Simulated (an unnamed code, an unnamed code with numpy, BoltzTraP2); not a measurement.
# MgO: band edges, effective masses and transport, part 3 of 4

Wanted: the gap, valleys, effective masses and constant-relaxation-time transport of MgO.

unnamed code; DFT PBEsol, scalar-relativistic, plane waves, PAW.

So far, gap on the ground-state mesh (eV): step 2 (a first look on a coarse mesh) 3.34; step 3 (relaxation) 3.36; step 4 (tighter thresholds) 3.36; step 6 (effective masses) 3.36.

**7. Boltzmann transport at constant relaxation time**

Boltzmann transport with one relaxation time: doping only moves the chemical potential, and τ drops out of the Seebeck and Hall coefficients.

This step: DFT PBEsol, scalar-relativistic, plane waves, PAW (unnamed code with numpy post-processing).

This step gave:

| Quantity | Value |
| --- | --- |
| hole density-of-states mass at 300 K | 2.63 m_e, all valleys |
| electron density-of-states mass at 300 K | 0.344 m_e, all valleys; rough where light |
| gap used | 3.358 eV |

Rigid bands, constant relaxation time; rows that the mesh does not resolve are left out; y agrees with x. Transport, by row, the first 40 of 47 rows:

```
T (K)  doping (cm^-3, + holes)  mu - E_VBM (eV)  S x (uV/K)  S z (uV/K)  sigma/tau x (1/(Ω m s))  sigma/tau z (1/(Ω m s))  kappa_e/tau x (W/(m K s))  kappa_e/tau z (W/(m K s))  S² sigma/tau x (W/(m K² s))  S² sigma/tau z (W/(m K² s))  R_H, B along z (cm³/C)  Lorenz number (1e-8 V²/K²)  conductivity mass (m_e)  minority/majority carriers  mean S with tau ~ 1/DOS (uV/K)
  300                 -1.00e21             4.23         -12       -12.9                  5.61e19                  5.59e19                    4.10e14                    4.11e14                       8.14e9                       9.35e9                -0.00625                        2.44                    0.503                    9.10e-73                            -4.4
  300                 -3.00e20            3.792       -24.6       -23.6                  2.02e19                  2.04e19                    1.46e14                    1.48e14                      1.23e10                      1.13e10                 -0.0208                        2.41                    0.417                    7.00e-65                           -11.3
  300                 -1.00e20            3.576       -48.4       -48.3                  7.40e18                  7.67e18                    5.19e13                    5.35e13                      1.74e10                      1.79e10                 -0.0624                        2.33                    0.376                    9.00e-61                           -27.1
  300                 -3.00e19            3.453       -99.4        -100                  2.33e18                  2.41e18                    1.51e13                    1.55e13                      2.30e10                      2.41e10                  -0.209                        2.15                    0.359                    3.40e-58                           -68.8
  300                 -1.00e19            3.393      -169.7        -171                  7.94e17                  8.13e17                    4.72e12                    4.84e12                      2.28e10                      2.38e10                  -0.625                        1.98                    0.352                    1.10e-56                          -129.7
  300                 -3.00e18             3.35      -263.5      -265.2                  2.40e17                  2.45e17                    1.36e12                    1.39e12                      1.67e10                      1.72e10                   -2.08                        1.89                    0.349                    1.90e-55                          -218.1
  300                 -1.00e18            3.318      -355.2      -356.9                  8.04e16                  8.18e16                    4.46e11                    4.57e11                      1.01e10                      1.04e10                   -6.23                        1.85                    0.349                    1.90e-54                          -307.7
  300                 -1.00e17            3.257      -552.3        -554                  8.04e15                  8.18e15                    4.43e10                    4.54e10                       2.45e9                       2.51e9                   -62.3                        1.84                    0.348                    2.00e-52                          -503.7
  300                  1.00e17           0.1803       836.9       797.8                  4.95e14                  4.44e15                     3.25e9                    2.07e10                       3.47e8                       2.83e9                    60.9                        1.67                     1.56                    2.10e-52                           746.5
  300                  1.00e18           0.1207       638.6       599.4                  4.95e15                  4.44e16                    3.25e10                    2.07e11                       2.02e9                      1.59e10                    6.08                        1.67                     1.56                    2.10e-54                           548.2
  300                  3.00e18           0.0921       544.1       504.9                  1.48e16                  1.33e17                    9.75e10                    6.22e11                       4.40e9                      3.39e10                    2.03                        1.67                     1.56                    2.30e-55                           453.8
  300                  1.00e19           0.0605       441.1       401.8                  4.95e16                  4.41e17                    3.26e11                    2.07e12                       9.63e9                      7.12e10                   0.608                        1.68                     1.57                    2.00e-56                           350.9
  300                  3.00e19           0.0305       348.5       308.9                  1.49e17                  1.30e18                    9.81e11                    6.20e12                      1.81e10                      1.24e11                   0.202                         1.7                     1.58                    2.10e-57                           258.7
  300                  1.00e20          -0.0057       251.4       210.9                  4.97e17                  4.15e18                    3.32e12                    2.05e13                      3.14e10                      1.85e11                  0.0602                        1.76                     1.64                    1.50e-58                             163
  300                  3.00e20          -0.0475       172.5       130.7                  1.51e18                  1.11e19                    1.03e13                    5.92e13                      4.50e10                      1.89e11                  0.0195                        1.89                      1.8                    1.00e-59                            87.7
  300                  1.00e21          -0.1163         105        64.3                  5.22e18                  2.74e19                    3.69e13                    1.70e14                      5.76e10                      1.13e11                 0.00514                        2.15                     2.24                    2.10e-61                            29.3
  600                 -1.00e21            4.227       -24.4       -25.6                  5.60e19                  5.59e19                    8.10e14                    8.10e14                      3.34e10                      3.66e10                -0.00625                        2.41                    0.504                    1.20e-36                              -9
  600                 -3.00e20            3.786       -49.1       -47.3                  2.00e19                  2.02e19                    2.81e14                    2.83e14                      4.84e10                      4.52e10                 -0.0208                        2.34                     0.42                    1.90e-32                           -24.8
  600                 -1.00e20            3.566       -92.6       -91.6                  7.30e18                  7.53e18                    9.48e13                    9.67e13                      6.26e10                      6.31e10                 -0.0625                        2.16                    0.382                    4.10e-30                           -57.9
  600                 -3.00e19            3.431      -167.7      -167.8                  2.28e18                  2.36e18                    2.71e13                    2.77e13                      6.42e10                      6.63e10                  -0.209                        1.98                    0.367                    1.90e-28                            -125
  600                 -1.00e19            3.351      -252.1      -252.6                  7.71e17                  7.94e17                    8.76e12                    8.95e12                      4.90e10                      5.07e10                  -0.626                        1.89                    0.362                    2.60e-27                          -205.2
  600                 -3.00e18             3.28      -351.9      -352.7                  2.33e17                  2.39e17                    2.59e12                    2.65e12                      2.88e10                      2.98e10                   -2.08                        1.85                     0.36                    3.40e-26                            -303
  600                 -1.00e18            3.221      -445.5      -446.3                  7.76e16                  7.99e16                    8.60e11                    8.78e11                      1.54e10                      1.59e10                   -6.25                        1.84                     0.36                    3.20e-25                          -395.9
  600                 -1.00e17            3.101      -643.4      -644.2                  7.77e15                  7.99e15                    8.58e10                    8.76e10                       3.22e9                       3.32e9                   -62.5                        1.84                    0.359                    3.30e-23                          -593.5
  600                  1.00e17           0.4245       960.7       898.8                  5.09e14                  3.03e15                     7.71e9                    3.29e10                       4.70e8                       2.45e9                    51.9                        1.99                     2.09                    3.30e-23                           839.9
  600                  1.00e18           0.3054       762.3       700.4                  5.09e15                  3.03e16                    7.71e10                    3.29e11                       2.96e9                      1.49e10                    5.19                        1.99                     2.09                    3.30e-25                           641.5
  600                  3.00e18           0.2485       667.7       605.8                  1.53e16                  9.08e16                    2.31e11                    9.86e11                       6.81e9                      3.33e10                    1.73                        1.99                     2.09                    3.70e-26                           546.9
  600                  1.00e19            0.186       564.2       502.4                  5.09e16                  3.02e17                    7.71e11                    3.29e12                      1.62e10                      7.61e10                   0.518                        1.99                     2.09                    3.30e-27                           443.4
  600                  3.00e19           0.1284       470.2       408.5                  1.53e17                  8.99e17                    2.32e12                    9.86e12                      3.38e10                      1.50e11                   0.172                        2.01                     2.11                    3.60e-28                           349.5
  600                  1.00e20           0.0633       368.9       307.5                  5.10e17                  2.92e18                    7.76e12                    3.28e13                      6.94e10                      2.76e11                  0.0512                        2.04                     2.14                    3.10e-29                           248.3
  600                  3.00e20          -0.0011       280.7       220.4                  1.54e18                  8.20e18                    2.36e13                    9.82e13                      1.21e11                      3.98e11                  0.0166                        2.15                     2.25                    3.00e-30                           160.4
  600                  1.00e21          -0.0862         196       141.4                  5.15e18                  2.26e19                    8.09e13                    3.24e14                      1.98e11                      4.53e11                  0.0046                        2.46                     2.57                    1.70e-31                            76.2
  900                 -3.00e20            3.776       -72.5       -70.6                  1.98e19                  1.99e19                    4.00e14                    4.03e14                      1.04e11                      9.93e10                 -0.0209                        2.24                    0.426                    2.10e-21                             -39
  900                 -1.00e20            3.547      -129.6      -127.9                  7.15e18                  7.34e18                    1.32e14                    1.34e14                      1.20e11                      1.20e11                 -0.0626                        2.05                    0.391                    1.20e-19                           -86.8
  900                 -3.00e19            3.393      -215.1      -214.2                  2.22e18                  2.29e18                    3.84e13                    3.88e13                      1.03e11                      1.05e11                  -0.209                        1.91                    0.377                    2.90e-18                          -166.7
  900                 -1.00e19            3.289      -303.9      -303.3                  7.49e17                  7.71e17                    1.26e13                    1.27e13                      6.91e10                      7.10e10                  -0.626                        1.85                    0.373                    3.30e-17                          -253.1
  900                 -3.00e18            3.189      -405.4        -405                  2.26e17                  2.32e17                    3.75e12                    3.79e12                      3.71e10                      3.81e10                   -2.09                        1.83                    0.371                    4.00e-16                          -353.7
  900                 -1.00e18            3.102      -499.4      -499.1                  7.53e16                  7.75e16                    1.25e12                    1.26e12                      1.88e10                      1.93e10                   -6.26                        1.83                    0.371                    3.70e-15                          -447.4
  900                 -1.00e17            2.923      -697.6      -697.2                  7.53e15                  7.76e15                    1.25e11                    1.26e11                       3.67e9                       3.77e9                   -62.6                        1.83                     0.37                    3.70e-13                          -645.4
  900                  1.00e17           0.7033        1053       992.5                  4.94e14                  2.18e15                    1.19e10                    4.77e10                       5.48e8                       2.15e9                    48.6                        2.51                     2.66                    3.70e-13                           904.8
```

Mean of the diagonal. Seebeck coefficient against p-type doping:

```
p-type doping (cm^-3)  300 K (μV/K)  600 K (μV/K)  900 K (μV/K)
               1.0e17           824           940          1033
               1.0e18           626           742           834
               3.0e18           531           647           740
               1.0e19           428           544           636
               3.0e19           335           450           542
               1.0e20           238           348           440
               3.0e20           159           261           350
               1.0e21          91.5           178           260
```

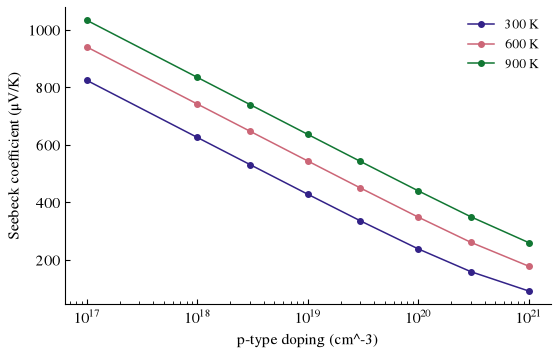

Seebeck coefficient, plotted against p-type doping.

Density of states against energy, zero at the valence-band maximum; read off at these points:

```
energy (eV)  density of states (states/eV/cell)
      -1.50                                2.94
      -1.25                                4.66
      -1.00                                5.07
      -0.75                                6.89
      -0.50                                8.91
      -0.25                                1.56
       0.00                              0.0845
       0.25                                   0
       0.50                                   0
       0.75                                   0
       1.00                                   0
       1.25                                   0
       1.50                                   0
       1.75                                   0
       2.00                                   0
       2.25                                   0
       2.50                                   0
       2.75                                   0
       3.00                                   0
       3.25                                   0
       3.50                               0.027
       3.75                              0.0510
       4.00                              0.0730
       4.25                               0.100
       4.50                               0.128
       4.75                               0.162
```

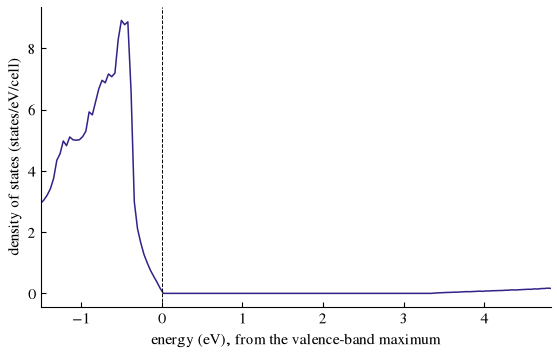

Density of states against energy.

Settings: bands on 24×24×12 points, 2649 star functions (5 a point), sums on 132×132×72; no shift of the gap.

The thermal density-of-states mass of electrons, 0.34 mₑ, agrees with 0.34 mₑ from the curvature and the valley count.

Measured cost of this study's runs, whether or not they are used above (unnamed code, PBEsol, MgO, 4 atoms, cutoff 420 eV), all on 2 threads of Arm Neoverse V2, shared host:

| run | k-mesh | dense mesh | runs | wall time |
| --- | --- | --- | --- | --- |
| SCF | 6×6×4 | – | 1 | 0.87 s |
| cell relaxation | 9×9×6 | – | 4 | 15 to 26 s each |
| SCF, dense-mesh levels and bands, from a saved state | 9×9×6 | 24×24×12 | 1 | 21 s |
| SCF and states at listed k-points, from a saved state | 9×9×6 | – | 1 | 8.6 s |

[end of part 3 of 4]

[Launcher and loader lines and one remark on files are left out of these logs.]

[Logs are printed without paths, hosts, clocks, repeated set-up lines and the standing remarks that a program may print on its own settings, such as how far it seeks lower states.]

[Hosts, paths, dates, database ids (printed as entryN), source tags and the programs' standing remarks are cut or masked in the printed files.]
